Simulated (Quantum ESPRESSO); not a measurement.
# AgBr (Fm-3m): interpolated phonons against the q mesh, part 2 of 4

How many wavevectors do the phonons of AgBr (Fm-3m) need?

Quantum ESPRESSO 7.5; DFT LDA, scalar-relativistic, plane waves, JTH PAW pseudopotentials.

So far. Step 2 (A first look): A gap of 0.37 eV opens on this mesh, so the crystal is taken as an insulator; the start stands at -4.2 GPa. Step 4 (Ground state): The cell stands at 0.032 GPa, close enough for phonons. The relaxed cell has a = 5.584 Å (conventional setting).

The database entry behind the starting cell differs from later determinations by our own check (about 0.6 % short of the room-temperature cell), so it need not match the best structure at ambient conditions.

### Step 5. Phonons on a q mesh

Linear response treats each wavevector in the unit cell, with no supercell; the 4×4×4 mesh fixes the range of the force constants to be had.

The input, ph.in:

```
phonons
 &inputph
    prefix='x',
    outdir='./tmp',
    fildyn='x.dyn',
    tr2_ph=1.0d-18,
    epsil=.true.,
    ldisp=.true.,
    nq1=4,
    nq2=4,
    nq3=4,
 /
```

Run with:

```
> OMP_NUM_THREADS=1 mpirun -n 4 ph.x -nk 4 -in ph.in > ph.out
```

Numbers of over 12 decimals in the logs are rounded to 6 here.

The program printed:

```text
[banners, grids, parts of the stress and lines that vanish by symmetry left out]
[banner, memory and clock lines left out]
Program PHONON v.7.5

[...]
Exchange-correlation= PW
                           (   1   4   0   0   0   0   0)
[...]
(   8 q-points):
[...]
kinetic-energy cut-off    =      40.0000  Ry
     charge density cut-off    =     200.0000  Ry
     convergence threshold     =      1.0E-18
[...]
Exchange-correlation= PW
                           (   1   4   0   0   0   0   0)
[...]
q = (   0.0000000   0.0000000   0.0000000 )
     49 Sym.Ops. (with q -> -q+G )
     G cutoff =  564.1196  (  14163 G-vectors)     FFT grid: ( 36, 36, 36)
     G cutoff =  451.2957  (   9985 G-vectors)  smooth grid: ( 32, 32, 32)
     number of k points=    72
[...]
Mode symmetry, O_h (m-3m)  point group:
[...]
Dielectric constant
[...]
End of electric fields calculation
          Dielectric constant in cartesian axis
          (       6.877139532      -0.000000000      -0.000000000 )
          (      -0.000000000       6.877139532      -0.000000000 )
          (      -0.000000000       0.000000000       6.877139532 )
          Effective charges (d Force / dE) in cartesian axis without acoustic sum rule applied (asr)
           atom    1  Ag    Mean Z*:        1.50656
      Ex  (        1.50656       -0.00000        0.00000 )
      Ey  (       -0.00000        1.50656        0.00000 )
      Ez  (       -0.00000        0.00000        1.50656 )
           atom    2  Br    Mean Z*:       -1.50668
      Ex  (       -1.50668       -0.00000        0.00000 )
      Ey  (       -0.00000       -1.50668       -0.00000 )
      Ez  (        0.00000       -0.00000       -1.50668 )
          Effective charges Sum: Mean:       -0.00012
[...]
Effective charges (d Force / dE) in cartesian axis with asr applied:
           atom    1  Ag    Mean Z*:        1.50662
[...]
atom    2  Br    Mean Z*:       -1.50662
[...]
Representation #   1 modes #   1   2   3
[...]
End of self-consistent calculation
     Convergence has been achieved
     Representation #   2 modes #   4   5   6
[...]
End of self-consistent calculation
     Convergence has been achieved
[...]
Dielectric constant in cartesian axis
          (       6.877139532      -0.000000000      -0.000000000 )
          (      -0.000000000       6.877139532      -0.000000000 )
          (      -0.000000000       0.000000000       6.877139532 )
          Effective charges (d Force / dE) in cartesian axis without acoustic sum rule applied (asr)
           atom    1  Ag    Mean Z*:        1.50656
      Ex  (        1.50656       -0.00000        0.00000 )
      Ey  (       -0.00000        1.50656        0.00000 )
      Ez  (       -0.00000        0.00000        1.50656 )
           atom    2  Br    Mean Z*:       -1.50668
      Ex  (       -1.50668       -0.00000        0.00000 )
      Ey  (       -0.00000       -1.50668       -0.00000 )
      Ez  (        0.00000       -0.00000       -1.50668 )
          Effective charges Sum: Mean:       -0.00012
[...]
Effective charges (d Force / dE) in cartesian axis with asr applied:
           atom    1  Ag    Mean Z*:        1.50662
[...]
atom    2  Br    Mean Z*:       -1.50662
[...]
Effective charges (d P / du) in cartesian axis
[...]
q = (    0.000000000   0.000000000   0.000000000 )
[...]
freq (    1) =       0.033325 [THz] =       1.111589 [cm-1]
     freq (    2) =       0.033325 [THz] =       1.111589 [cm-1]
     freq (    3) =       0.033325 [THz] =       1.111589 [cm-1]
     freq (    4) =       2.925754 [THz] =      97.592643 [cm-1]
     freq (    5) =       2.925754 [THz] =      97.592643 [cm-1]
     freq (    6) =       2.925754 [THz] =      97.592643 [cm-1]
[...]
Mode symmetry, O_h (m-3m)  point group:
     freq (   1-   3) =          1.1  [cm-1]   --> T_1u G_15  G_4- I
     freq (   4-   6) =         97.6  [cm-1]   --> T_1u G_15  G_4- I
[...]
Mode symmetry, C_3v (3m)   point group:
[...]
Representation #   1 mode #   1
[...]
End of self-consistent calculation
     Convergence has been achieved
     Representation #   2 mode #   2
[...]
End of self-consistent calculation
     Convergence has been achieved
     Representation #   3 modes #   3   4
[...]
Convergence has been achieved
     Representation #   4 modes #   5   6
[...]
Convergence has been achieved
[...]
q = (   -0.250000000   0.250000000  -0.250000000 )
[...]
freq (    1) =       1.105603 [THz] =      36.878958 [cm-1]
     freq (    2) =       1.105603 [THz] =      36.878958 [cm-1]
     freq (    3) =       2.218666 [THz] =      74.006718 [cm-1]
     freq (    4) =       2.645734 [THz] =      88.252202 [cm-1]
     freq (    5) =       2.645734 [THz] =      88.252202 [cm-1]
     freq (    6) =       4.168037 [THz] =     139.030758 [cm-1]
[...]
Mode symmetry, C_3v (3m)   point group:
     freq (   1-   2) =         36.9  [cm-1]   --> E    L_3
     freq (   3-   3) =         74.0  [cm-1]   --> A_1  L_1
     freq (   4-   5) =         88.3  [cm-1]   --> E    L_3
     freq (   6-   6) =        139.0  [cm-1]   --> A_1  L_1
[...]
Mode symmetry, D_3d (-3m)  point group:
[...]
Representation #   1 mode #   1
[...]
Convergence has been achieved
     Representation #   2 modes #   2   3
[...]
Convergence has been achieved
     Representation #   3 mode #   4
[...]
Convergence has been achieved
     Representation #   4 modes #   5   6
[...]
Convergence has been achieved
[...]
q = (    0.500000000  -0.500000000   0.500000000 )
[...]
freq (    1) =       1.334395 [THz] =      44.510639 [cm-1]
     freq (    2) =       1.334395 [THz] =      44.510639 [cm-1]
[...]
Mode symmetry, D_3d (-3m)  point group:
     freq (   1-   2) =         44.5  [cm-1]   --> E_g  L_3
     freq (   3-   4) =         73.3  [cm-1]   --> E_u  L_3'
     freq (   5-   5) =        104.7  [cm-1]   --> A_2u L_2'
     freq (   6-   6) =        142.8  [cm-1]   --> A_1g L_1
[...]
Mode symmetry, C_4v (4mm)  point group:
[...]
Convergence has been achieved
[...]
Convergence has been achieved
[...]
Convergence has been achieved
[...]
Convergence has been achieved
[...]
q = (    0.000000000   0.500000000   0.000000000 )
[...]
Mode symmetry, C_4v (4mm)  point group:
     freq (   1-   2) =         23.7  [cm-1]   --> E    G_5 D_5
     freq (   3-   3) =         88.0  [cm-1]   --> A_1  G_1 D_1
     freq (   4-   5) =        111.4  [cm-1]   --> E    G_5 D_5
     freq (   6-   6) =        117.8  [cm-1]   --> A_1  G_1 D_1
[...]
Mode symmetry, C_s (m)     point group:
[...]
q = (    0.750000000  -0.250000000   0.750000000 )
[...]
Mode symmetry, C_s (m)     point group:
     freq (   1-   1) =         43.2  [cm-1]   --> A''
     freq (   2-   2) =         60.0  [cm-1]   --> A'
     freq (   3-   3) =         70.1  [cm-1]   --> A'
     freq (   4-   4) =        102.6  [cm-1]   --> A''
     freq (   5-   5) =        114.8  [cm-1]   --> A'
     freq (   6-   6) =        141.3  [cm-1]   --> A'
[...]
Mode symmetry, C_2v (mm2)  point group:
[...]
q = (    0.500000000   0.000000000   0.500000000 )
[...]
Mode symmetry, C_2v (mm2)  point group:
     freq (   1-   1) =         35.3  [cm-1]   --> B_2  D_4  S_4
     freq (   2-   2) =         50.1  [cm-1]   --> B_1  D_3  S_3
     freq (   3-   3) =         74.4  [cm-1]   --> B_1  D_3  S_3
     freq (   4-   4) =         94.9  [cm-1]   --> A_1  D_1  S_1
     freq (   5-   5) =        125.1  [cm-1]   --> B_2  D_4  S_4
     freq (   6-   6) =        129.6  [cm-1]   --> A_1  D_1  S_1
[...]
Mode symmetry, D_4h(4/mmm) point group:
[...]
Convergence has been achieved
[...]
Convergence has been achieved
[...]
Convergence has been achieved
[...]
Convergence has been achieved
[...]
q = (    0.000000000  -1.000000000   0.000000000 )
[...]
freq (    5) =       3.680696 [THz] =     122.774792 [cm-1]
     freq (    6) =       4.424591 [THz] =     147.588483 [cm-1]
[...]
Mode symmetry, D_4h(4/mmm) point group:
     freq (   1-   2) =         31.2  [cm-1]   --> E_u  X_5' M_5'
     freq (   3-   3) =         49.8  [cm-1]   --> A_2u X_4' M_4'
     freq (   4-   5) =        122.8  [cm-1]   --> E_u  X_5' M_5'
     freq (   6-   6) =        147.6  [cm-1]   --> A_2u X_4' M_4'
[...]
Mode symmetry, D_2d (-42m) point group:
[...]
Representation #   1 mode #   1
[...]
Convergence has been achieved
     Representation #   2 mode #   2
[...]
Convergence has been achieved
     Representation #   3 modes #   3   4
[...]
End of self-consistent calculation
     Convergence has been achieved
     Representation #   4 modes #   5   6
[...]
End of self-consistent calculation
     Convergence has been achieved
[...]
q = (   -0.500000000  -1.000000000   0.000000000 )
[...]
freq (    1) =       1.269616 [THz] =      42.349825 [cm-1]
     freq (    2) =       1.269616 [THz] =      42.349825 [cm-1]
     freq (    3) =       2.501781 [THz] =      83.450434 [cm-1]
     freq (    4) =       3.124512 [THz] =     104.222513 [cm-1]
     freq (    5) =       4.085229 [THz] =     136.268564 [cm-1]
     freq (    6) =       4.085229 [THz] =     136.268564 [cm-1]
[...]
Mode symmetry, D_2d (-42m) point group:
     freq (   1-   2) =         42.3  [cm-1]   --> E    X_5  W_3
     freq (   3-   3) =         83.5  [cm-1]   --> B_2  X_3  W_2
     freq (   4-   4) =        104.2  [cm-1]   --> A_1  X_1  W_1
     freq (   5-   6) =        136.3  [cm-1]   --> E    X_5  W_3
```

Run time: 22 min. Hardware: 4 MPI ranks of Intel Xeon 6975P-C (Granite Rapids), shared host; 89 min of CPU time.

Numbers from this step:

```yaml
miss_of_the_charge_sum_rule: 1.20e-4 e
largest_acoustic_frequency_at_the_zone_centre_before_the_sum_rule: 1.11 cm⁻¹
highest_optical_zone_centre_mode_no_lo_to_term: 97.59 cm⁻¹
lowest_optical_zone_centre_mode: 97.59 cm⁻¹
mean_high_frequency_dielectric_constant: 6.877
largest_born_charge_in_size_third_of_the_trace: 1.507 e
lowest_mode_on_the_q_mesh_acoustic_ones_at_the_zone_centre_apart: 23.66 cm⁻¹
```

Frequencies (cm⁻¹) at each irreducible wavevector; negative means imaginary. Frequencies by wavevector:

```csv
q (fractions),star,mode 1,mode 2,mode 3,mode 4,mode 5,mode 6
0 0 0,1,1.11,1.11,1.11,97.59,97.59,97.59
0 0 0.25,8,36.88,36.88,74.01,88.25,88.25,139
0 0 -0.5,4,44.51,44.51,73.29,73.29,104.7,142.8
0 0.25 0.25,6,23.66,23.66,88.04,111.4,111.4,117.8
0 0.25 -0.5,24,43.19,59.99,70.13,102.6,114.8,141.3
0 0.25 -0.25,12,35.35,50.14,74.4,94.9,125.1,129.6
0 -0.5 -0.5,3,31.19,31.19,49.83,122.8,122.8,147.6
0.25 -0.5 -0.25,6,42.35,42.35,83.45,104.2,136.3,136.3
```

Born charge (rows field, columns displacement), before the sum rule (e), principal values of the symmetric part by kind of site:

```csv
atom,atoms with these values,low,middle,high,mean
Ag1,1,1.51,1.51,1.51,1.51
Br2,1,-1.51,-1.51,-1.51,-1.51
```

In full for Ag1:

```
1.51 0.00 0.00
0.00 1.51 0.00
0.00 0.00 1.51
```

High-frequency dielectric tensor:

```
6.88 0.00 0.00
0.00 6.88 0.00
0.00 0.00 6.88
```

The acoustic modes at Γ come out as far as 1.1 cm⁻¹ from zero, where they should vanish, a small numerical error; the Born charges miss their sum rule by 1.2e-4 e, which is good.

### Step 6. Force constants in real space

The dynamical matrices of the mesh are Fourier-transformed to force constants in real space, after the long-range dipole part is taken out.

The input, q2r.in:

```
 &input
    fildyn='x.dyn',
    zasr='simple',
    flfrc='x.fc',
 /
```

Run with:

```
> q2r.x < q2r.in > q2r.out
```

The program printed:

```text
[banners, grids, parts of the stress and lines that vanish by symmetry left out]
[banner, memory and clock lines left out]
Program Q2R v.7.5

  reading grid info from file x.dyn0

  reading force constants from file x.dyn1
 macroscopic fields = T
   6.87714  -0.00000  -0.00000
  -0.00000   6.87714   0.00000
[...]
na=            1
[...]
na=            2
[...]
-0.00000  -1.50668  -0.00000
   0.00000  -0.00000  -1.50668
  alpha Ewald:    2.820598
  nqs=            1
 q=   0.00000000  0.00000000  0.00000000
  reading force constants from file x.dyn2
  alpha Ewald:    2.820598
  nqs=            8
 q=  -0.25000000  0.25000000 -0.25000000
[...]
reading force constants from file x.dyn7
  alpha Ewald:    2.820598
  nqs=            3
[...]
reading force constants from file x.dyn8
  alpha Ewald:    2.820598
  nqs=            6
[...]
q=  -1.00000000 -0.50000000  0.00000000
 q=   0.00000000 -0.50000000 -1.00000000

      q-space grid ok, #points =   64

      fft-check success (sum of imaginary terms < 10^-12)
```

Wall time 0.66 s (1 thread).

### Step 7. Interpolated phonon bands

From the force constants any wavevector is cheap; points of the mesh come back as solved, but for the sum rule and, in polar crystals, the LO-TO term at Γ; the rest is interpolation.

The input, matdyn.in:

```
 &input
    asr='simple',
    flfrc='x.fc',
    flfrq='x.freq',
    flvec='x.modes',
    q_in_band_form=.true.,
    q_in_cryst_coord=.true.,
 /
8
  0.0000000   0.0000000   0.0000000  12  ! GAMMA
  0.0000000   0.5000000   0.5000000  12  ! X
  0.0000000   0.6250000   0.3750000   1  ! U
 -0.3750000   0.3750000  -0.0000000  12  ! K
  0.0000000   0.0000000   0.0000000  12  ! GAMMA
  0.0000000   0.5000000  -0.0000000  12  ! L
 -0.2500000   0.5000000   0.2500000  12  ! W
  0.0000000   0.5000000   0.5000000   1  ! X
```

Run with:

```
> matdyn.x -in matdyn.in > matdyn.out
```

The program printed:

```text
[banner, memory and clock lines left out]
Program MATDYN v.7.5

 mass for atomic type   1 not given; uses mass from file x.fc
 mass for atomic type   2 not given; uses mass from file x.fc
```

Wall time 0.65 s (1 thread).

This step gave:

```
lowest frequency on the path : 0 cm⁻¹
```

Matdyn.x, sum rule simple. Phonon branches along the path, in cm⁻¹:

```csv
point,branch 1,branch 2,branch 3,branch 4,branch 5,branch 6
Γ,0,0,0,98,98,133
X,31,31,50,123,123,148
U,45,46,70,106,130,142
jump to K,45,46,70,106,130,142
Γ,0,0,0,98,98,133
L,44,44,73,73,105,143
W,42,42,83,104,136,136
X,31,31,50,123,123,148
```

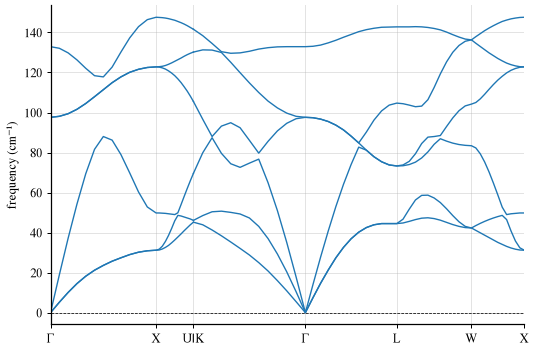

Phonon branches along the path.

All branches are real along the path.

### Step 8. Sums over the zone

Sums over the zone need many more wavevectors than were solved, so the interpolation is sampled on a dense mesh.

The input, matdyn.in:

```
 &input
    asr='simple',
    flfrc='x.fc',
    dos=.true.,
    fldos='x.dos',
    nk1=14,
    nk2=14,
    nk3=14,
    deltaE=1.0,
 /
```

Run with:

```
> matdyn.x -in matdyn.in > matdyn.out
```

The program printed:

```text
[banner, memory and clock lines left out]
Program MATDYN v.7.5

 mass for atomic type   1 not given; uses mass from file x.fc
 mass for atomic type   2 not given; uses mass from file x.fc
```

It took 1.5 s on 1 thread.

Read from the output:

```
share of modes beyond 3i cm⁻¹ on the dense interpolated mesh : 0
zero-point energy per atom                                   : 15.75 meV
heat capacity at 300 K                                       : 24.55 J/(mol atoms K)
vibrational entropy at 300 K                                 : 50.36 J/(mol atoms K)
```

The phonon density of states has structure finer than the step of the table below, so its rows give means over 5 cm⁻¹, whole bins alone (the curve runs from 0 to 148 cm⁻¹). Peaks (cm⁻¹: height): total 45.0: 0.0923, 73.0: 0.0888, 94.0: 0.0701, 103.0: 0.0652, 141.0: 0.121; Ag 43.0: 0.0522, 73.0: 0.0737, 94.0: 0.0486, 103.0: 0.0376; Br 46.0: 0.0458, 141.0: 0.105.

Tetrahedra. The phonon density of states by wavenumber; means over each step; values in 1/cm⁻¹/cell:

```csv
wavenumber (cm⁻¹),total,Ag,Br
5,1.1e-4,6.3e-5,4.5e-5
10,0.00100,5.8e-4,4.2e-4
15,0.00315,0.00184,0.00131
20,0.00758,0.00451,0.00307
25,0.0158,0.00976,0.00603
30,0.0324,0.0210,0.0114
35,0.0525,0.0346,0.0178
40,0.0689,0.0446,0.0243
45,0.0810,0.0442,0.0368
50,0.0618,0.0328,0.0290
55,0.0582,0.0314,0.0268
60,0.0335,0.0205,0.0130
65,0.0157,0.0110,0.00465
70,0.0317,0.0237,0.00805
75,0.0726,0.0561,0.0164
80,0.0496,0.0376,0.0120
85,0.0371,0.0277,0.00945
90,0.0432,0.0277,0.0154
95,0.0605,0.0389,0.0216
100,0.0525,0.0267,0.0258
105,0.0501,0.0232,0.0270
110,0.0396,0.0144,0.0252
115,0.0357,0.0115,0.0242
120,0.0343,0.00984,0.0244
125,0.0389,0.00963,0.0293
130,0.0466,0.00991,0.0367
135,0.0552,0.00928,0.0460
140,0.0974,0.0135,0.0839
145,0.0158,0.00267,0.0131
```

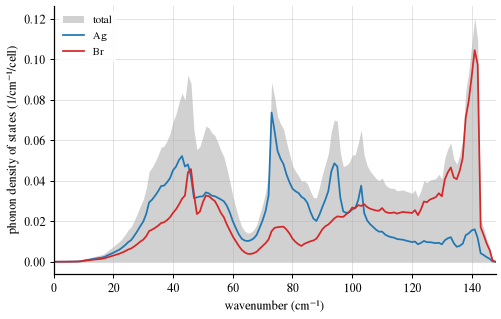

Phonon density of states against wavenumber.

Harmonic thermodynamic functions per atom, summed over the density of states scaled to three modes an atom; melting is ignored. Thermodynamic functions:

```csv
T (K),F_vib (meV/atom),S (J/mol-atom/K),C_V (J/mol-atom/K)
0,15.75,0,0
50,13.59,11.27,15.58
100,4.13,24.46,21.74
200,-30.35,40.49,24.06
300,-77.76,50.36,24.55
400,-133.8,57.45,24.72
500,-196.3,62.97,24.8
600,-264,67.5,24.84
700,-336,71.33,24.87
800,-411.7,74.65,24.89
900,-490.6,77.58,24.9
1000,-572.4,80.21,24.91
```

At 300 K the heat capacity has reached 98 % of the Dulong-Petit value.

### Step 9. Zone-centre analysis

A rigid shift of the crystal must cost nothing, but grids and finite bases break this; the acoustic sum rule is imposed before the matrix is diagonalised again. With Born charges the intensities follow, and the static dielectric tensor.

The input, dynmat.in:

```
 &input
    fildyn='x.dyn1',
    asr='simple',
    fileig='dynmat.eig',
    lperm=.true.,
 /
```

Run with:

```
> dynmat.x -in dynmat.in > dynmat.out
```

The program printed:

```text
[banner, memory and clock lines left out]
Program DYNMAT v.7.5

     Reading Dynamical Matrix from file x.dyn1
     ...Force constants read
     ...epsilon and Z* read
     A direction for q was not specified:TO-LO splitting will be absent

     Polarizability (A^3 units)
     multiply by 0.337947 for Clausius-Mossotti correction
        20.358741   -0.000000   -0.000000
        -0.000000   20.358741    0.000000
        -0.000000   -0.000000   20.358741

     IR activities are in (D/A)^2/amu units

# mode   [cm-1]    [THz]      IR
    1     -0.00   -0.0000    0.0000
    2     -0.00   -0.0000    0.0000
    3     -0.00   -0.0000    0.0000
    4     97.59    2.9256    1.1409
    5     97.59    2.9256    1.1409
    6     97.59    2.9256    1.1409

Electronic dielectric permittivity tensor (relative, adimensional)
         6.877140   -0.000000   -0.000000
        -0.000000    6.877140    0.000000
        -0.000000   -0.000000    6.877140

 ... with zone-center polar mode contributions
        12.746665    0.000000    0.000000
         0.000000   12.746665    0.000000
         0.000000    0.000000   12.746665
```

The job ended after 0.61 s (1 thread).

Read from the output:

| Item | Value |
| --- | --- |
| mean static dielectric constant | 12.75 |

Unit eigenvectors of the mass-weighted matrix after the sum rule; no LO-TO term. Modes at Γ, with each element's share of the kinetic energy:

```csv
mode,frequency (cm⁻¹),symmetry,Ag %,Br %
1,0.0,acoustic,57,43
2,0.0,acoustic,57,43
3,0.0,acoustic,57,43
4,97.6,T1u,43,57
5,97.6,T1u,43,57
6,97.6,T1u,43,57
```

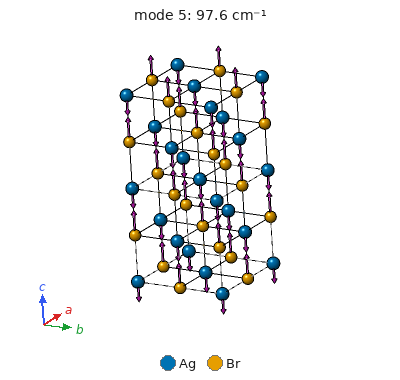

Displacement patterns of mode 5 at Γ; arrows are exaggerated. 1×1×2 conventional cells are drawn. Some periodic images of atoms are drawn too.

Degenerate modes summed, no LO-TO term. Lines of the infrared spectrum (strongest = 100):

```csv
position (cm⁻¹),lines merged,label,"IR intensity, relative"
98,3,T1u,100
```

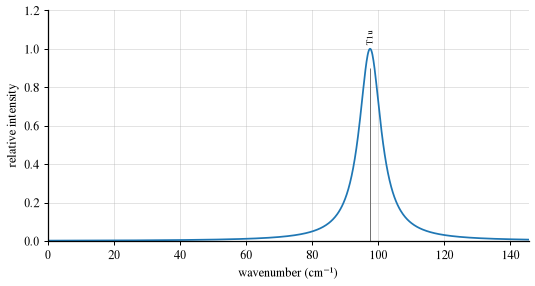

The infrared spectrum, broadened with Lorentzians of width 8 cm⁻¹; bars mark the lines.

Static dielectric tensor (ions relaxed, fixed cell):

```
12.75  0.00  0.00
 0.00 12.75  0.00
 0.00  0.00 12.75
```

The rule moves no optical mode by more than 0.1 cm⁻¹.

### Step 10. Modes along a direction of q (1 0 0)

A longitudinal polar mode sets up a macroscopic field that stiffens it; the term hangs on the direction from which q goes to zero.

The input, dynmat.in:

```
 &input
    fildyn='x.dyn1',
    asr='simple',
    fileig='dynmat.eig',
    q(1)=1.0,
    q(2)=0.0,
    q(3)=0.0,
 /
```

Run with:

```
> dynmat.x -in dynmat.in > dynmat.out
```

The program printed:

```text
[banner, memory and clock lines left out]
Program DYNMAT v.7.5

     Reading Dynamical Matrix from file x.dyn1
     ...Force constants read
     ...epsilon and Z* read

     Polarizability (A^3 units)
     multiply by 0.337947 for Clausius-Mossotti correction
        20.358741   -0.000000   -0.000000
        -0.000000   20.358741    0.000000
        -0.000000   -0.000000   20.358741

     IR activities are in (D/A)^2/amu units

# mode   [cm-1]    [THz]      IR
    1     -0.00   -0.0000    0.0000
    2     -0.00   -0.0000    0.0000
    3      0.00    0.0000    0.0000
    4     97.59    2.9256    1.1409
    5     97.59    2.9256    1.1409
    6    132.86    3.9830    1.1409
```

Elapsed: 0.61 s, on 1 thread.

Numbers from this step:

| Property | Result |
| --- | --- |
| highest mode moved by the LO-TO term | 132.9 cm⁻¹ |

Zone-centre frequencies as printed; negative means imaginary. Modes:

```csv
mode,frequency (cm⁻¹)
1,0
2,0
3,0
4,97.59
5,97.59
6,132.9
```

The field moves one mode, from 98 to 133 cm⁻¹; the others stay.

(Part 2 of 4 ends here.)

[Host names and launcher messages were left out of these logs when they were recorded.]

[Logs are printed without paths, hosts, clocks, repeated set-up lines and the standing remarks that a program may print on its own settings, such as how far it seeks lower states.]

[Hosts, paths, dates, database ids (printed as entryN), source tags and the programs' standing remarks are cut or masked in the printed files.]
